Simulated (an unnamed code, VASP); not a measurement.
# Cross-check of GaAs between VASP and the unnamed code

Aim: how closely do two programs agree when they are given the same cell, functional and k mesh? The cell is a member of a volume series, scaled by 1.04 from a relaxed one, so a pressure remains.

Main program and level: unnamed code; plane waves, with VASP 6.6.1 beside it; zone-centre phonons at LDA.

## Step 1: Starting point

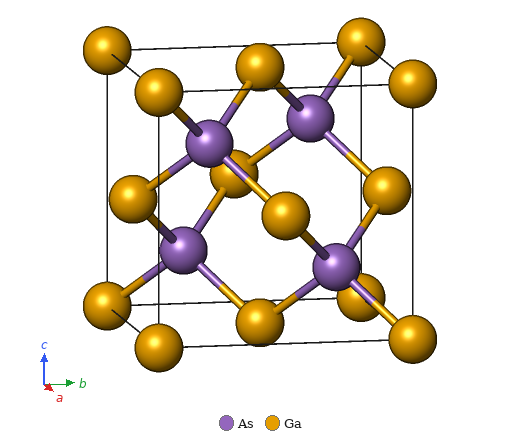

The cell as given, slightly off an axis (arsenic purple, gallium orange). This picture shows the conventional cell, with its axes. Bonds to atoms that aren't drawn are left out. Some periodic images of atoms are drawn too.

## Step 2: VASP: zone-centre phonons, LDA

Second derivatives magnify differences that forces hide, and they need a tight electronic threshold.

Lines of VASP's logs that name or quote its potential files are left out.

INCAR

```
SYSTEM = GaAs
PREC = Accurate
ENCUT = 500
EDIFF = 1E-08
NELM = 100
ISMEAR = 0
SIGMA = 0.03
LREAL = .FALSE.
ALGO = Normal
GGA = CA
NBANDS = 15
LORBIT = 11
LWAVE = .FALSE.
LCHARG = .FALSE.
KPAR = 4
IBRION = 8
LEPSILON = .TRUE.
LPEAD = .TRUE.
ISIF = 2
```

POSCAR

```
GaAs
1.0
    0.0000000000      2.8420396191      2.8420396191
    2.8420396191      0.0000000000      2.8420396191
    2.8420396191      2.8420396191      0.0000000000
As Ga
1 1
Direct
    0.7500000000      0.7500000000      0.7500000000
    0.0000000000      0.0000000000      0.0000000000
```

KPOINTS

```
Automatic mesh
0
Gamma
12 12 12
0 0 0
```

The projector-augmented-wave data sets are As and Ga_d (LDA family, release 64).

On the command line:

```console
$ mpirun -np 4 vasp_std
```

Numbers of over 12 decimals in the logs are rounded to 6 here.

Output:

```text
[banner, memory and clock lines left out]
running    4 mpi-ranks, on    1 nodes
 distrk:  each k-point on    1 cores,    4 groups
 distr:  one band on    1 cores,    1 groups

 POSCAR found type information on POSCAR AsGa
 POSCAR found :  2 types and       2 ions
 LDA part: xc-table for (Slater(with rela. corr.)+CA(PZ))
 , standard interpolation
 POSCAR, INCAR and KPOINTS ok, starting setup
 FFT: planning ... GRIDC
 FFT: planning ... GRID_SOFT
 FFT: planning ... GRID
 WAVECAR not read
 entering main loop
       N       E                     dE             d eps       ncg     rms          rms(c)
DAV:   1     0.808257419609E+02    0.80826E+02   -0.88507E+03  2192   0.160E+03
DAV:   2    -0.318762450089E+01   -0.84013E+02   -0.80553E+02  2356   0.309E+02
DAV:   3    -0.974308443504E+01   -0.65555E+01   -0.65290E+01  2713   0.696E+01
DAV:   4    -0.984541378406E+01   -0.10233E+00   -0.10231E+00  2585   0.959E+00
DAV:   5    -0.984702756975E+01   -0.16138E-02   -0.16137E-02  2819   0.108E+00    0.293E+00
DAV:   6    -0.966917714742E+01    0.17785E+00   -0.22651E-01  3324   0.844E+00    0.171E+00
DAV:   7    -0.963069770753E+01    0.38479E-01   -0.60456E-02  3085   0.186E+00    0.519E-01
DAV:   8    -0.962741756026E+01    0.32801E-02   -0.85047E-03  2713   0.106E+00    0.943E-02
DAV:   9    -0.962739968303E+01    0.17877E-04   -0.68398E-04  2686   0.348E-01    0.429E-02
DAV:  10    -0.962740582220E+01   -0.61392E-05   -0.37152E-05  3252   0.589E-02    0.225E-02
DAV:  11    -0.962741078123E+01   -0.49590E-05   -0.65711E-06  2496   0.406E-02    0.204E-03
DAV:  12    -0.962741067743E+01    0.10380E-06   -0.43986E-07  2996   0.937E-03    0.174E-03
DAV:  13    -0.962741067868E+01   -0.12510E-08   -0.72809E-08  2650   0.205E-03
   1 F= -.96274107E+01 E0= -.96274107E+01  d E =-.116104E-09
 Linear response reoptimize wavefunctions to high precision
DAV:   1    -0.962741067894E+01   -0.25875E-09   -0.10817E-09  2169   0.277E-04
DAV:   2    -0.962741067895E+01   -0.16371E-10   -0.11988E-10  1605   0.117E-04
 Linear response to external field (no local field effect), progress :
  Direction:   1
       N       E                     dE             d eps       ncg     rms          rms(c)
RMM:   1    -0.203058605433E+00   -0.20306E+00    0.78652E+00  1440   0.897E+00
RMM:   2    -0.228274477890E+01   -0.20797E+01    0.20334E-02  1905   0.199E+00
RMM:   3    -0.230150914440E+01   -0.18764E-01   -0.36119E-02  2285   0.614E-01
RMM:   4    -0.230200526047E+01   -0.49612E-03   -0.11656E-03  2268   0.139E-01
RMM:   5    -0.230201451959E+01   -0.92591E-05   -0.67622E-05  2234   0.415E-02
RMM:   6    -0.230201646945E+01   -0.19499E-05   -0.93906E-06  2287   0.134E-02
RMM:   7    -0.230201659058E+01   -0.12113E-06   -0.83736E-07  2239   0.411E-03
RMM:   8    -0.230201655641E+01    0.34172E-07    0.24882E-08  2151   0.144E-03
RMM:   9    -0.230201656977E+01   -0.13362E-07   -0.34566E-08  1829   0.463E-04
RMM:  10    -0.230201656658E+01    0.31863E-08    0.19994E-09  1611   0.176E-04
 change of polarisation eV/A/(eV/A) component  1 :     4.604     2.576     0.558
 dielectric tensor                  component  1 :    19.146    10.152     2.198
 Linear response to external field (no local field effect), progress :
  Direction:   2
       N       E                     dE             d eps       ncg     rms          rms(c)
RMM:   1    -0.231542388729E+00   -0.23154E+00    0.83952E+00  1449   0.908E+00
RMM:   2    -0.247079531485E+01   -0.22393E+01   -0.27584E-02  1941   0.203E+00
RMM:   3    -0.248642840110E+01   -0.15633E-01   -0.36510E-02  2286   0.605E-01
RMM:   4    -0.248686930372E+01   -0.44090E-03   -0.89572E-04  2274   0.122E-01
RMM:   5    -0.248687673838E+01   -0.74347E-05   -0.56762E-05  2231   0.367E-02
RMM:   6    -0.248687764142E+01   -0.90304E-06   -0.72324E-06  2279   0.117E-02
RMM:   7    -0.248687770160E+01   -0.60183E-07   -0.94678E-07  2244   0.372E-03
RMM:   8    -0.248687766448E+01    0.37122E-07   -0.11172E-07  2129   0.128E-03
RMM:   9    -0.248687766406E+01    0.42531E-09   -0.54311E-08  1847   0.428E-04
 change of polarisation eV/A/(eV/A) component  2 :     2.575     4.974    -0.783
 dielectric tensor                  component  2 :    10.150    20.603    -3.084
 Linear response to external field (no local field effect), progress :
  Direction:   3
       N       E                     dE             d eps       ncg     rms          rms(c)
RMM:   1    -0.167537544939E+00   -0.16754E+00    0.24480E+00  1498   0.621E+00
RMM:   2    -0.108468703786E+01   -0.91715E+00   -0.67485E-02  1972   0.149E+00
RMM:   3    -0.108870630327E+01   -0.40193E-02   -0.12576E-02  2231   0.411E-01
RMM:   4    -0.108890595379E+01   -0.19965E-03   -0.46710E-04  2250   0.987E-02
RMM:   5    -0.108890892961E+01   -0.29758E-05   -0.21760E-05  2251   0.283E-02
RMM:   6    -0.108891028178E+01   -0.13522E-05   -0.42441E-06  2258   0.898E-03
RMM:   7    -0.108891020346E+01    0.78328E-07   -0.15857E-07  2166   0.295E-03
RMM:   8    -0.108891021706E+01   -0.13600E-07   -0.65920E-08  1989   0.104E-03
RMM:   9    -0.108891021357E+01    0.34832E-08   -0.56414E-09  1596   0.377E-04
 change of polarisation eV/A/(eV/A) component  3 :     0.560    -0.783     2.178
 dielectric tensor                  component  3 :     2.206    -3.085     9.584
 Linear response to external field, progress :
  Direction:   1
[...]
RMM:  13    -0.196244251952E+01    0.28087E-06   -0.23743E-07  8381   0.948E-05    0.301E-06
 change of polarisation eV/A/(eV/A) component  1 :     3.719     1.038     0.547
 dielectric tensor                  component  1 :    15.656     4.090     2.154
 Linear response to external field, progress :
  Direction:   2
       N       E                     dE             d eps       ncg     rms          rms(c)
RMM:   1    -0.201272650102E+00   -0.20127E+00    0.62273E+00  5679   0.808E+00
RMM:   2    -0.194472222668E+01   -0.17434E+01   -0.25127E-02  7502   0.184E+00    0.175E+00
RMM:   3    -0.190522030509E+01    0.39502E-01   -0.37866E-02 16577   0.111E+00    0.103E+00
RMM:   4    -0.195528729245E+01   -0.50067E-01   -0.42865E-02 18853   0.123E+00    0.116E-01
RMM:   5    -0.195663495326E+01   -0.13477E-02   -0.18938E-03 15720   0.297E-01    0.368E-02
RMM:   6    -0.196221564269E+01   -0.55807E-02   -0.22087E-04 17243   0.102E-01    0.190E-02
RMM:   7    -0.196213495152E+01    0.80691E-04   -0.39534E-05 16373   0.355E-02    0.228E-03
RMM:   8    -0.196250010433E+01   -0.36515E-03   -0.10264E-05 17573   0.110E-02    0.731E-04
RMM:   9    -0.196246923540E+01    0.30869E-04    0.26546E-07 17436   0.380E-03    0.353E-04
RMM:  10    -0.196244737466E+01    0.21861E-04   -0.14823E-06 17495   0.124E-03    0.718E-05
RMM:  11    -0.196244454068E+01    0.28340E-05    0.78329E-07 17437   0.507E-04    0.263E-05
RMM:  12    -0.196244445100E+01    0.89672E-07   -0.18688E-07 13692   0.198E-04    0.102E-05
RMM:  13    -0.196244452612E+01   -0.75119E-07   -0.12073E-07  8376   0.950E-05    0.282E-06
 change of polarisation eV/A/(eV/A) component  2 :     0.943     3.719     0.515
 dielectric tensor                  component  2 :     3.715    15.656     2.032
 Linear response to external field, progress :
  Direction:   3
       N       E                     dE             d eps       ncg     rms          rms(c)
RMM:   1    -0.201383803560E+00   -0.20138E+00    0.62261E+00  5679   0.808E+00
RMM:   2    -0.194479173000E+01   -0.17434E+01   -0.24877E-02  7500   0.184E+00    0.175E+00
RMM:   3    -0.190522214199E+01    0.39570E-01   -0.37933E-02 16583   0.111E+00    0.103E+00
RMM:   4    -0.195529654353E+01   -0.50074E-01   -0.42812E-02 18855   0.123E+00    0.116E-01
RMM:   5    -0.195661791007E+01   -0.13214E-02   -0.18825E-03 15719   0.297E-01    0.369E-02
RMM:   6    -0.196221523834E+01   -0.55973E-02   -0.22848E-04 17244   0.102E-01    0.191E-02
RMM:   7    -0.196213583599E+01    0.79402E-04   -0.40943E-05 16383   0.355E-02    0.227E-03
RMM:   8    -0.196249846555E+01   -0.36263E-03   -0.10988E-05 17598   0.111E-02    0.728E-04
RMM:   9    -0.196246867916E+01    0.29786E-04    0.57009E-07 17460   0.379E-03    0.352E-04
RMM:  10    -0.196244787600E+01    0.20803E-04   -0.17523E-06 17484   0.124E-03    0.700E-05
RMM:  11    -0.196244555799E+01    0.23180E-05    0.92876E-07 17389   0.514E-04    0.289E-05
RMM:  12    -0.196244524093E+01    0.31706E-06   -0.16305E-07 13933   0.202E-04    0.105E-05
RMM:  13    -0.196244556846E+01   -0.32753E-06   -0.10534E-07  8433   0.949E-05    0.299E-06
 change of polarisation eV/A/(eV/A) component  3 :     0.786     0.798     3.719
 dielectric tensor                  component  3 :     3.098     3.145    15.656
 Linear response DOF=           2
 Linear response progress:
  Degree of freedom:   1/  2
       N       E                     dE             d eps       ncg     rms          rms(c)
RMM:   1    -0.451536753635E-01   -0.45154E-01    0.61790E-02 18678   0.148E+00
RMM:   2    -0.444516701109E-01    0.70201E-03   -0.40496E-03 14999   0.380E-01    0.804E-02
RMM:   3    -0.443889522752E-01    0.62718E-04   -0.37998E-04 16883   0.124E-01    0.442E-02
RMM:   4    -0.445273282120E-01   -0.13838E-03   -0.85673E-05 16598   0.544E-02    0.386E-03
RMM:   5    -0.445280910464E-01   -0.76283E-06   -0.86646E-06 17425   0.167E-02    0.225E-03
RMM:   6    -0.445162967579E-01    0.11794E-04   -0.59909E-07 16578   0.512E-03    0.554E-04
RMM:   7    -0.445163289072E-01   -0.32149E-07    0.41903E-09 17184   0.187E-03    0.285E-04
RMM:   8    -0.445153301579E-01    0.99875E-06    0.16125E-08 16630   0.732E-04    0.437E-05
RMM:   9    -0.445152376888E-01    0.92469E-07   -0.69661E-09 17574   0.246E-04    0.140E-05
RMM:  10    -0.445151659247E-01    0.71764E-07   -0.26450E-09 16772   0.946E-05    0.472E-06
RMM:  11    -0.445151683924E-01   -0.24677E-08    0.38674E-10 16894   0.392E-05    0.156E-06
 first order change of Fermi-energy  -0.10521E+00
 force on displaced ion       1 direction 1 :  -8.738   0.000   0.000
 Born effective charge ion    1 direction 1 :  -2.130   0.000   0.000
 Linear response progress:
  Degree of freedom:   2/  2
       N       E                     dE             d eps       ncg     rms          rms(c)
RMM:   1    -0.167088546873E+00   -0.16709E+00    0.97917E-02 10618   0.841E+00
RMM:   2    -0.165547474647E+00    0.15411E-02   -0.25364E-02 16024   0.134E+00    0.430E-02
RMM:   3    -0.165752310282E+00   -0.20484E-03   -0.35795E-03 16719   0.400E-01    0.270E-02
RMM:   4    -0.165583466913E+00    0.16884E-03   -0.14931E-03 17759   0.174E-01    0.944E-03
RMM:   5    -0.165576006310E+00    0.74606E-05   -0.60789E-05 17342   0.408E-02    0.352E-03
RMM:   6    -0.165575027002E+00    0.97931E-06   -0.27635E-05 17312   0.150E-02    0.486E-04
RMM:   7    -0.165570154791E+00    0.48722E-05   -0.20535E-06 17300   0.629E-03    0.274E-04
RMM:   8    -0.165571858744E+00   -0.17040E-05   -0.69159E-06 17279   0.266E-03    0.750E-05
RMM:   9    -0.165572059680E+00   -0.20094E-06   -0.35219E-06 17134   0.117E-03    0.307E-05
RMM:  10    -0.165571880690E+00    0.17899E-06   -0.77969E-07 17732   0.544E-04    0.152E-05
RMM:  11    -0.165571957469E+00   -0.76780E-07   -0.91789E-07 16948   0.246E-04    0.565E-06
RMM:  12    -0.165571900493E+00    0.56976E-07   -0.45609E-07 17173   0.124E-04    0.345E-06
RMM:  13    -0.165571896858E+00    0.36350E-08   -0.28729E-07 17284   0.656E-05    0.639E-07
RMM:  14    -0.165571932726E+00   -0.35868E-07   -0.14479E-07 17515   0.377E-05    0.399E-07
RMM:  15    -0.165571871440E+00    0.61287E-07   -0.10317E-07 14018   0.238E-05    0.222E-07
RMM:  16    -0.165571887632E+00   -0.16192E-07   -0.56435E-08 13424   0.178E-05    0.461E-08
 first order change of Fermi-energy   0.10512E+00
 force on displaced ion       2 direction 1 :  -8.686   0.000   0.000
 Born effective charge ion    2 direction 1 :   2.128   0.000   0.000
 Born effective charges drift removed
 Linear response finished
```

From OUTCAR (step 2):

```text
ion  position               nearest neighbor table
   1  0.750  0.750  0.750-   2 2.46   2 2.46   2 2.46   2 2.46
   2  0.000  0.000  0.000-   1 2.46   1 2.46   1 2.46   1 2.46

  LATTYP: Found a face centered cubic cell.
 ALAT       =     5.6840792382

 Subroutine GETGRP returns: Found 24 space group operations
 (whereof 24 operations were pure point group operations)

The static configuration has the point symmetry T_d .

 Found     72 irreducible k-points:

   k-points           NKPTS =     72   k-points in BZ     NKDIM =     72   number of bands    NBANDS=     15

   dimension x,y,z NGX =    30 NGY =   30 NGZ =   30
   dimension x,y,z NGXF=    60 NGYF=   60 NGZF=   60

   ENCUT  =  500.0 eV  36.75 Ry    6.06 a.u.   7.33  7.33  7.33*2*pi/ulx,y,z

   NELECT =      18.0000    total number of electrons

 k-points in reciprocal lattice and weights: Automatic mesh
   0.00000000  0.00000000  0.00000000       0.001
   0.08333333  0.00000000  0.00000000       0.005
   0.16666667  0.00000000  0.00000000       0.005
   0.25000000  0.00000000  0.00000000       0.005
   0.33333333  0.00000000  0.00000000       0.005
   0.41666667  0.00000000  0.00000000       0.005
   0.50000000  0.00000000  0.00000000       0.002
   0.08333333  0.08333333  0.00000000       0.003
   0.16666667  0.08333333  0.00000000       0.014
[...]
-0.33333333  0.50000000  0.16666667       0.007
  -0.25000000  0.50000000  0.25000000       0.003

 average (electrostatic) potential at core
       1 -53.9288       2 -67.6481

  Total       -0.7534852     -0.7534852     -0.7534852     -0.0000000     -0.0000000     -0.0000000
  in kB      -26.2945022    -26.2945022    -26.2945022     -0.0000000     -0.0000000     -0.0000000
  external PRESSURE =     -26.2945022 kB  Pullay stress =       0.0000000 kB

  energy-cutoff  :      500.00
  volume of cell :       45.91
      direct lattice vectors                 reciprocal lattice vectors
     0.000000000  2.842039619  2.842039619    -0.175929989  0.175929989  0.175929989
     2.842039619  0.000000000  2.842039619     0.175929989 -0.175929989  0.175929989
     2.842039619  2.842039619  0.000000000     0.175929989  0.175929989 -0.175929989

 POSITION                                       TOTAL-FORCE (eV/Angst)
 -----------------------------------------------------------------------------------
      4.26306      4.26306      4.26306        -0.000000     -0.000000     -0.000000
      0.00000      0.00000      0.00000         0.000000      0.000000      0.000000
 -----------------------------------------------------------------------------------
    total drift:                                0.000000      0.000000      0.000000

 MACROSCOPIC STATIC DIELECTRIC TENSOR (including local field effects in DFT)
 ------------------------------------------------------
          15.656002    -0.000000    -0.000000
           0.000000    15.656002    -0.000000
           0.000000     0.000000    15.656002
 ------------------------------------------------------

 PIEZOELECTRIC TENSOR (including local field effects)  for field in x, y, z        (C/m^2)
          XX          YY          ZZ          XY          YZ          ZX
  --------------------------------------------------------------------------------
  x    -0.00000     0.00000    -0.00000     0.00000     0.85062     0.00000
  y    -0.00000    -0.00000    -0.00000     0.00000     0.00000     0.85062
  z     0.00000    -0.00000    -0.00000     0.85062     0.00000     0.00000

 BORN EFFECTIVE CHARGES (including local field effects) (in |e|, cummulative output)
 ---------------------------------------------------------------------------------
 ion    1
    1    -2.13421     0.00000     0.00000
    2     0.00000    -2.13421    -0.00000
    3     0.00000    -0.00000    -2.13421
 ion    2
    1     2.13421     0.00000    -0.00000
    2    -0.00000     2.13421     0.00000
    3    -0.00000     0.00000     2.13421

 Eigenvectors and eigenvalues of the dynamical matrix
 ----------------------------------------------------

   1 f  =    7.677839 THz    48.241285 2PiTHz  256.105143 cm-1    31.752977 meV
             X         Y         Z           dx          dy          dz
      4.263059  4.263059  4.263059     0.034708    0.521600    0.458525
      0.000000  0.000000  0.000000    -0.035872   -0.539088   -0.473899

   2 f  =    7.677839 THz    48.241285 2PiTHz  256.105143 cm-1    31.752977 meV
             X         Y         Z           dx          dy          dz
      4.263059  4.263059  4.263059    -0.649761   -0.137702    0.205828
      0.000000  0.000000  0.000000     0.671547    0.142319   -0.212729

   3 f  =    7.677839 THz    48.241285 2PiTHz  256.105143 cm-1    31.752977 meV
             X         Y         Z           dx          dy          dz
      4.263059  4.263059  4.263059    -0.245199    0.438735   -0.480527
      0.000000  0.000000  0.000000     0.253420   -0.453445    0.496638

   4 f/i=    0.011432 THz     0.071829 2PiTHz    0.381326 cm-1     0.047278 meV
             X         Y         Z           dx          dy          dz
      4.263059  4.263059  4.263059    -0.500692   -0.464141    0.224420
      0.000000  0.000000  0.000000    -0.484449   -0.449084    0.217139

   5 f/i=    0.011432 THz     0.071829 2PiTHz    0.381326 cm-1     0.047278 meV
             X         Y         Z           dx          dy          dz
      4.263059  4.263059  4.263059     0.095876    0.223553    0.676251
      0.000000  0.000000  0.000000     0.092765    0.216300    0.654313

   6 f/i=    0.011432 THz     0.071829 2PiTHz    0.381326 cm-1     0.047278 meV
             X         Y         Z           dx          dy          dz
      4.263059  4.263059  4.263059    -0.506556    0.501080   -0.093828
      0.000000  0.000000  0.000000    -0.490123    0.484824   -0.090784

 MACROSCOPIC STATIC DIELECTRIC TENSOR IONIC CONTRIBUTION
 ------------------------------------------------------
           2.060693     0.000000     0.000000
           0.000000     2.060693    -0.000000
           0.000000    -0.000000     2.060693
 ------------------------------------------------------

 ELASTIC MODULI CONTR FROM IONIC RELAXATION (kBar)
 Direction    XX          YY          ZZ          XY          YZ          ZX
 --------------------------------------------------------------------------------
 XX          -0.0000      0.0000      0.0000      0.0000      0.0000      0.0000
 YY           0.0000     -0.0000     -0.0000     -0.0000     -0.0000      0.0000
 ZZ           0.0000     -0.0000     -0.0000      0.0000     -0.0000      0.0000
 XY           0.0000     -0.0000      0.0000   -137.1425     -0.0000      0.0000
 YZ           0.0000     -0.0000     -0.0000     -0.0000   -137.1425     -0.0000
 ZX           0.0000      0.0000      0.0000      0.0000     -0.0000   -137.1425
 --------------------------------------------------------------------------------

 PIEZOELECTRIC TENSOR IONIC CONTR  for field in x, y, z        (C/m^2)
          XX          YY          ZZ          XY          YZ          ZX
  --------------------------------------------------------------------------------
  x     0.00000    -0.00000    -0.00000    -0.00000    -0.50022    -0.00000
  y     0.00000     0.00000     0.00000     0.00000    -0.00000    -0.50022
  z     0.00000    -0.00000     0.00000    -0.50022    -0.00000     0.00000
```

[end of part 1 of 2]

[Lines on the potential files, build, host, timing and source positions are cut from VASP's logs without a mark.]

[Logs are printed without paths, hosts, clocks, repeated set-up lines and the standing remarks that a program may print on its own settings, such as how far it seeks lower states.]

[Hosts, paths, dates, database ids (printed as entryN), source tags and the programs' standing remarks are cut or masked in the printed files.]
